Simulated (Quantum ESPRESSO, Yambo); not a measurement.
# CdTe (F-43m): Bethe-Salpeter spectra with Yambo, part 3 of 3

Aim: the absorption spectrum of CdTe (F-43m) with electron-hole interaction, and what each part of the kernel does.

Quantum ESPRESSO 7.5 and Yambo 5.3.0; PBE and many-body steps on it, plane waves. Known limits of the many-body steps: not at the basis limit; no spin-orbit coupling; coarse k mesh; bindings not settled in the k mesh.

So far. Step 9 (Finite momentum (q 3)): The lowest state lies at 2.248 eV.

### 11. Solver that the build lacks

Level of this step: Bethe-Salpeter equation on PBE with a scissors shift, plane waves, norm-conserving pseudopotentials (Yambo).

Contents of bse9.in:

```
optics
bss
bse
em1s
dipoles
rim_cut
RandQpts= 1000000
RandGvec= 1 RL
Chimod= "HARTREE"
BSKmod= "SEX"
BSEmod= "resonant"
BSSmod= "s"
BSENGexx= 30 Ry
BSENGBlk= 6 Ry
% BSEQptR
 1 | 1 |
%
% BSEBands
 20 | 27 |
%
% BEnRange
 0 | 5 | eV
%
% BDmRange
 0.1 | 0.1 | eV
%
BEnSteps= 101
% BLongDir
 1 | 0 | 0 |
%
% BndsRnXs
 1 | 153 |
%
NGsBlkXs= 6 Ry
% LongDrXs
 1 | 1 | 1 |
%
% KfnQP_E
 0.789 | 1.0 | 1.0 |
%
WRbsWF
```

Started as:

```sh
$ OMP_NUM_THREADS=1 mpirun -n 4 yambo -F bse9.in -J bse9,bse3_W -C bse9 > bse9.log
```

Log:

```text
 Yambo, version 5.3.0

 [02] CORE Variables Setup
 =========================

  [... cell, symmetries and grids as in the set-up ...]

  [02.05] Energies & Occupations
  ==============================

  [X] === General ===
  [X] Electronic Temperature                        :  0.000000  0.000000 [eV K]
  [X] Bosonic    Temperature                        :  0.000000  0.000000 [eV K]
  [X] Finite Temperature mode                       : no
  [X] El. density                                   :  0.64683E+24 [cm-3]
  [X] Fermi Level                                   :  8.269562 [eV]

  [X] === Gaps and Widths ===
  [X] Conduction Band Min                           :  0.770493 [eV]
  [X] Valence Band Max                              :  0.000000 [eV]
  [X] Filled Bands                                  :  22
  [X] Empty Bands                                   :   23  305
  [X] Direct Gap                                    :  0.770493 [eV]
  [X] Direct Gap localized at k                     :  1
  [X] Indirect Gap                                  :  0.770493 [eV]
  [X] Indirect Gap between kpts                     :  1  1
  [X] Last valence band width                       :  2.192418 [eV]
  [X] 1st conduction band width                     :  3.488558 [eV]

 [03] Transferred momenta grid and indexing
 ==========================================

 IBZ Q-points                                      :   8
 BZ  Q-points                                      :   64

 K/Q-points units:
 rlu = crystal or reduced units; cc = cartesian coordinates; iku = interal k-units

 Q [1]          [rlu]:  0.000000  0.000000  0.000000
 Q [2]          [rlu]: -0.71308E-17 -0.71308E-17  0.25000
 Q [3]          [rlu]:  0.14262E-16  0.14262E-16 -0.50000
[...]
[K+QP] === Gaps and Widths ===
  [K+QP] Conduction Band Min                        :  1.559493 [eV]
  [K+QP] Valence Band Max                           :  0.000000 [eV]
  [K+QP] Filled Bands                               :  22
  [K+QP] Empty Bands                                :   23  305
  [K+QP] Direct Gap                                 :  1.559493 [eV]
  [K+QP] Direct Gap localized at k                  :  1
  [K+QP] Indirect Gap                               :  1.559493 [eV]
  [K+QP] Indirect Gap between kpts                  :  1  1
  [K+QP] Last valence band width                    :  2.192418 [eV]
  [K+QP] 1st conduction band width                  :  3.488558 [eV]

  [coarse-grid] Minimum Bare Gap        [ev]:  0.770493
  [coarse-grid] Minimum Gap Correction  [ev]:  0.789000

  Eqp @ K [1]
  -158.7255 -108.7520 -108.7520 -108.7520 -102.1750  -63.2298  -63.2298  -63.2298
  -36.02678 -36.02678 -36.02678 -36.01889 -36.01889 -11.17550  -8.28099  -8.28099
   -8.2810      -8.0207      -8.0207     -0.16144E-08 -0.37043E-09   0.0000       1.5595       5.4091
[...]
Eqp @ K [2]
[...]
Eqp @ K [3]
[...]
Eqp @ K [4]
[...]
Eqp @ K [5]
[...]
[... 2 further k-points ...]
  Eqp @ K [8]
[...]
15.85516  15.99213  16.85037  17.78780  18.01950  19.72613  20.53112  21.02452
   21.42332  21.97111  22.46804  22.53121  23.00057  23.98766  27.29459  27.41713

 [06] Dipoles
 ============

  [06.01] Setup: observables and procedures
  =========================================

  [WARNING] [r,Vnl^pseudo] included in position and velocity dipoles.

  [WARNING] In case H contains other non local terms, these are neglected

 [07] Static Dielectric Matrix
 =============================

    [08.01.05.02] Main kernel loop
    ==============================

    [08.01.05.03] Wave-Function Phases
    ==================================

    [BSE] WF phases found       :  54.10156 [o/o]

   [08.01.06] BSE solver(s) @q1
   ============================

 [11] Game Over & Game summary
```

The run ended normally, though the input holds a fault or crude settings.

The fault put into this input: solver that the build lacks.

### 12. Empty states on the mesh, 6×6×6 mesh, 93 bands

This step: Quantum ESPRESSO 7.5; DFT, PBE, plane waves, norm-conserving pseudopotentials.

Contents of pw.in:

```
&control
  calculation = 'nscf'
  prefix = 'x'
  outdir = 'o'
  pseudo_dir = 'pseudo'
/
&system
  ibrav = 0
  nat = 2
  ntyp = 2
  ecutwfc = 94.0
  nbnd = 93
  force_symmorphic = .true.
/
&electrons
  conv_thr = 1e-9
  electron_maxstep = 80
  diago_full_acc = .true.
  diago_thr_init = 5e-6
/
ATOMIC_SPECIES
  Cd 112.41 Cd.upf
  Te 127.6 Te.upf
CELL_PARAMETERS angstrom
  0.0000000000 3.2400000000 3.2400000000
  3.2400000000 0.0000000000 3.2400000000
  3.2400000000 3.2400000000 0.0000000000
ATOMIC_POSITIONS crystal
  Cd 0.0000000000 0.0000000000 0.0000000000
  Te 0.2500000000 0.2500000000 0.2500000000
K_POINTS automatic
  6 6 6 0 0 0
```

Started as:

```sh
$ OMP_NUM_THREADS=1 mpirun -n 4 pw.x -nk 4 -in pw.in > pw.out
```

Log:

```text
[banner, memory and clock lines left out]
Program PWSCF v.7.5 starts

     Atomic positions and unit cell read from directory:
     o/x.save/

     Message from routine setup:
     using ibrav=0 with symmetry is DISCOURAGED, use correct ibrav instead

     G-vector sticks info

     bravais-lattice index     =            0
     lattice parameter (alat)  =       8.6588  a.u.
     unit-cell volume          =     459.0517 (a.u.)^3
     number of atoms/cell      =            2
     number of atomic types    =            2
     number of electrons       =        44.00
[...]
59.2979  60.3861  61.7533  61.7533  61.8076

          k = 0.2357 0.2357-0.2357 (  7072 PWs)   bands (ev):

  -150.4559-100.4824-100.4824-100.4824 -93.9054 -54.9602 -54.9602 -54.9602
[...]
49.3359  50.7498  50.9235  50.9235  51.1554  52.5811  52.5811  53.3038
    54.1914  54.1914  55.6075  55.6075  56.4552  56.9896  56.9896  57.2267
    59.5275  59.6007  59.6007  59.7143  61.5885

          k =-0.3536-0.3536 0.3536 (  7120 PWs)   bands (ev):

     [... further k-points ...]

     highest occupied, lowest unoccupied level (ev):     8.2696    9.0401

     XML data file, pseudopotentials, collected wavefunctions
```

The job ended after 34 s (4 MPI ranks; peak memory 0.47 GiB; 2.2 min of CPU time).

Numbers from this step:

| Item | Value |
| --- | --- |
| gap | 0.7705 eV |
| k of the valence top | 0, 0, 0 |
| k of the conduction bottom | 0, 0, 0 |
| least direct gap | 0.7705 eV |
| k points computed | 16 |
| lowest point of the top converged band, above the valence top | 51.4726 eV |

On this mesh the gap is 0.770 eV.

### 13. Conversion and set-up

This step: Yambo 5.3.0; conversion and set-up on PBE, plane waves, norm-conserving pseudopotentials.

Started as:

```sh
$ (cd o/x.save; p2y > p2y.log; mv SAVE ../..); yambo > setup.log
```

Log:

```text
 Yambo, version 5.3.0

 [02] CORE Variables Setup
 =========================

  [02.01] Unit cells
  ==================

  Cell kind             :  FCC
  Atoms in the cell     :  Cd  Te
  number of Cd atoms    :  1
  number of Te atoms    :  1

  List of atomic masses
  Mass of Cd    :  112.4100
  Mass of Te    :  127.6000

  List of atomic coordinates    : [cc]
  Cd1       :  0.000000  0.000000  0.000000  order 1
  Te1       :  3.061356  3.061356  3.061356  order 2

  Alat factors          :  6.122713  6.122713  6.122713 [a.u.]
  Direct lattice volume :  459.0517 [a.u.]
[...]
Q [ 1]         [rlu]:  0.000000  0.000000  0.000000
 Q [ 2]         [rlu]: -0.71869E-18 -0.71869E-18  0.16667
 Q [ 3]         [rlu]: -0.14374E-17 -0.14374E-17  0.33333
[...]
Q [ 8]         [rlu]:  0.68355E-16  0.16667     -0.33333
 Q [ 9]         [rlu]:  0.14374E-17  0.16667     -0.16667
 Q [10]         [rlu]: -0.28418E-17  0.33333      0.33333
     [... 4 further rows ...]
 Q [15]         [rlu]:  0.166667  0.333333 -0.333333
 Q [16]         [rlu]:  0.166667 -0.500000 -0.333333

  [03.01] X indexes
  =================

   [03.01.01] Sigma indexes
   ========================

 [06] Game Over & Game summary
```

### 14. k mesh (6×6×6)

This step: Bethe-Salpeter equation on PBE with a scissors shift, plane waves, norm-conserving pseudopotentials.

bse11.in, as its differences from bse9.in of step 11:

```diff
@@ -11,5 +11,5 @@
 BSEmod= "resonant"
-BSSmod= "s"
+BSSmod= "d"
 BSENGexx= 30 Ry
-BSENGBlk= 6 Ry
+BSENGBlk= 4 Ry
 % BSEQptR
@@ -31,5 +31,5 @@
 % BndsRnXs
- 1 | 153 |
+ 1 | 93 |
 %
-NGsBlkXs= 6 Ry
+NGsBlkXs= 4 Ry
 % LongDrXs
```

Started as:

```sh
$ OMP_NUM_THREADS=1 mpirun -n 4 yambo -F bse11.in -J bse11 -C bse11 > bse11.log
```

Log:

```text
 Yambo, version 5.3.0

 [02] CORE Variables Setup
 =========================

  [... cell, symmetries and grids as in the set-up ...]

  [02.05] Energies & Occupations
  ==============================

  [X] === General ===
  [X] Electronic Temperature                        :  0.000000  0.000000 [eV K]
  [X] Bosonic    Temperature                        :  0.000000  0.000000 [eV K]
  [X] Finite Temperature mode                       : no
  [X] El. density                                   :  0.64683E+24 [cm-3]
[...]
[08.01.04] Independent Particles properties @q1
   ===============================================

   ==========================================================

   [BSE] Exchange components :  1291
   [BSE] Correlation components :   65  283

    [08.01.05.01] Screened interaction header I/O
    =============================================

    [08.01.05.02] Main kernel loop
    ==============================

    [08.01.05.03] Wave-Function Phases
    ==================================

    [BSE] WF phases found       :  67.41536 [o/o]

   [08.01.06] BSE solver(s) @q1
   ============================

   [08.01.07] Diago Solver @q1
   ===========================

 [11] Game Over & Game summary
```

Numbers from this step:

```
transitions in the window                                      : 3240
direct gap of the transition levels                            : 1.559 eV
lowest state                                                   : 1.446 eV
first strong exciton (over a fiftieth of the strongest listed) : 1.446 eV
binding of the lowest state below the direct gap               : 0.1131 eV
Coulomb term of one mesh cell                                  : 0.1314 eV
```

The binding is 0.86 times the screened Coulomb term of one mesh cell (0.13 eV), so it is not shown settled.

The lowest state lies at 1.446 eV, 0.113 eV under the direct gap.

The ε₂ has structure finer than the step of the table below, so its rows give means over 0.25 eV, whole bins alone (the curve runs from 0 to 5 eV). Peaks (eV: height): BSE 1.450: 22.0, 2.700: 21.0, 3.200: 20.1, 3.650: 10.1, 4.250: 19.3; no electron-hole interaction 1.550: 18.5, 2.900: 13.0, 3.350: 16.0, 3.800: 8.88, 4.650: 18.9.

Field along x; broadening 0.1 eV; transition window only. Limits: finite bands, cutoff and mesh; no spin-orbit coupling; exciton not shown settled in the k mesh. The ε₂ by photon energy; means over each step:

| photon energy (eV) | BSE | no electron-hole interaction |
| --- | --- | --- |
| 0.25 | 0.255 | 0.189 |
| 0.50 | 0.365 | 0.259 |
| 0.75 | 0.600 | 0.394 |
| 1.00 | 1.31 | 0.735 |
| 1.25 | 6.10 | 2.22 |
| 1.50 | 14.6 | 12.1 |
| 1.75 | 2.96 | 5.53 |
| 2.00 | 1.40 | 1.36 |
| 2.25 | 1.70 | 0.997 |
| 2.50 | 5.48 | 1.55 |
| 2.75 | 15.4 | 6.73 |
| 3.00 | 9.52 | 7.80 |
| 3.25 | 13.9 | 10.2 |
| 3.50 | 5.89 | 7.84 |
| 3.75 | 7.49 | 6.76 |
| 4.00 | 4.97 | 4.58 |
| 4.25 | 15.0 | 5.42 |
| 4.50 | 12.7 | 12.6 |
| 4.75 | 7.23 | 13.3 |

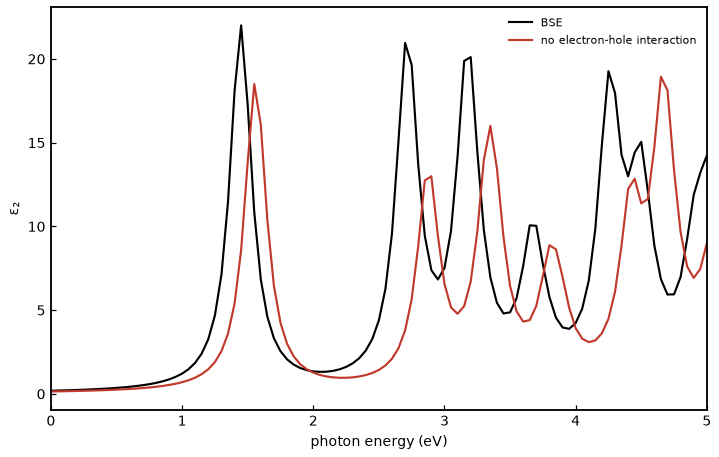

ε₂ against photon energy.

### 15. The runs together

| run | mesh | transitions | broadening (eV) | direct gap (eV) | lowest state (eV) | binding (eV) | mesh cell's term (eV) | tallest peak (eV) | height |
| --- | --- | --- | --- | --- | --- | --- | --- | --- | --- |
| excitons | 4×4×4 | 960 | 0.1 | 1.559 | 1.475 | 0.084 | 0.101 | 1.50 | 69.0 |
| triplet (no exchange term) | 4×4×4 | 960 | 0.1 | 1.559 | 1.460 | 0.099 | 0.101 | - | - |
| beyond Tamm-Dancoff | 4×4×4 | 960 | 0.1 | 1.559 | 1.474 | 0.085 | 0.101 | 1.45 | 68.0 |
| finite momentum (q 2) | 4×4×4 | 960 | 0.1 | - | 1.903 | - | - | 4.45 | 9.84 |
| finite momentum (q 3) | 4×4×4 | 960 | 0.1 | - | 2.248 | - | - | - | - |
| RPA with local fields (no direct term) | 4×4×4 | 960 | 0.1 | 1.559 | - | - | - | 1.55 | 60.0 |
| k mesh (6×6×6) | 6×6×6 | 3240 | 0.1 | 1.559 | 1.446 | 0.113 | 0.131 | 1.45 | 22.0 |

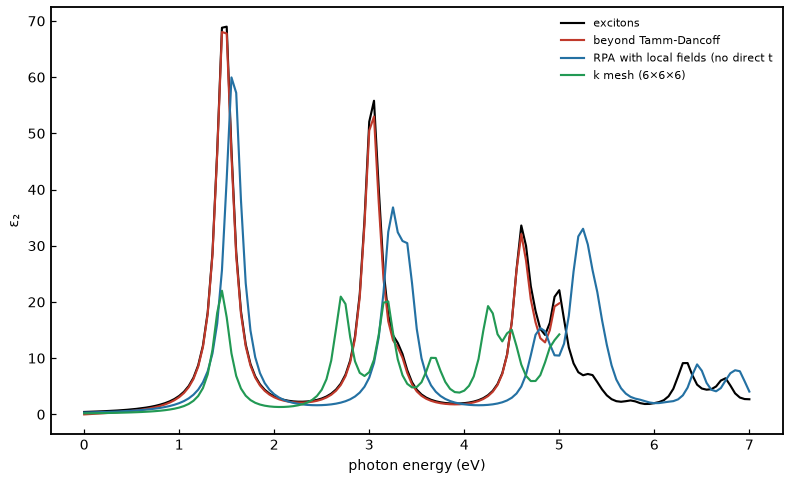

The spectra of the runs.

### 16. What came out

| Property | Result |
| --- | --- |
| excitons | lowest state 1.475 eV (not settled in the k mesh) |
| triplet (no exchange term) | lowest state 1.460 eV (not settled in the k mesh) |
| beyond Tamm-Dancoff | lowest state 1.474 eV (not settled in the k mesh) |
| finite momentum (q 2) | lowest state 1.903 eV (not settled in the k mesh) |
| finite momentum (q 3) | lowest state 2.248 eV (not settled in the k mesh) |
| RPA with local fields (no direct term) | tallest peak 1.6 eV |
| k mesh (6×6×6) | lowest state 1.446 eV (not settled in the k mesh) |

**Reading.** On the 4×4×4 mesh the lowest exciton lies at 1.475 eV, 0.084 eV below the direct gap; one cell of the mesh carries a screened Coulomb term of 0.10 eV, so this binding is not shown settled. Triplet (no exchange term), against «excitons (4×4×4)»: the lowest state moves by −0.015 eV (keys changed: BSENGexx, BEnRange and BEnSteps). Triplets are dark. Beyond Tamm-Dancoff, against «excitons (4×4×4)»: the lowest state stays within 0.01 eV (keys changed: BSEmod, BEnRange and BEnSteps). Finite momentum (q 2), against «excitons (4×4×4)»: the lowest state moves by +0.428 eV (keys changed: BSEQptR, BEnRange and BEnSteps). Finite momentum (q 3), against «excitons (4×4×4)»: the lowest state moves by +0.773 eV (keys changed: BSEQptR, BEnRange and BEnSteps). RPA with local fields (no direct term), against «excitons (4×4×4)»: the tallest peak goes from 1.50 eV to 1.55 eV (keys changed: BSKmod, BSSmod and BSHayTrs). k mesh (6×6×6), against «excitons (4×4×4)»: the lowest state moves by −0.029 eV (keys changed: BndsRnXs, NGsBlkXs, BSENGBlk, BEnRange, BEnSteps and the mesh). Lines within a few meV of each other can be one level split by numerical noise, or distinct levels. Screening is static and electronic alone, and only transitions inside the band window count. The many-body steps are scalar-relativistic: spin-orbit coupling is not in them.

[Paths, hosts, dates, memory and timing lines, banners, echoed tables and standing remarks are left out of the program output.]

[Logs are printed without paths, hosts, clocks, repeated set-up lines and the standing remarks that a program may print on its own settings, such as how far it seeks lower states.]

[Runs of the session that timed out or met a known fault of the program may be left out.]

[Hosts, paths, dates, database ids (printed as entryN), source tags and the programs' standing remarks are cut or masked in the printed files.]
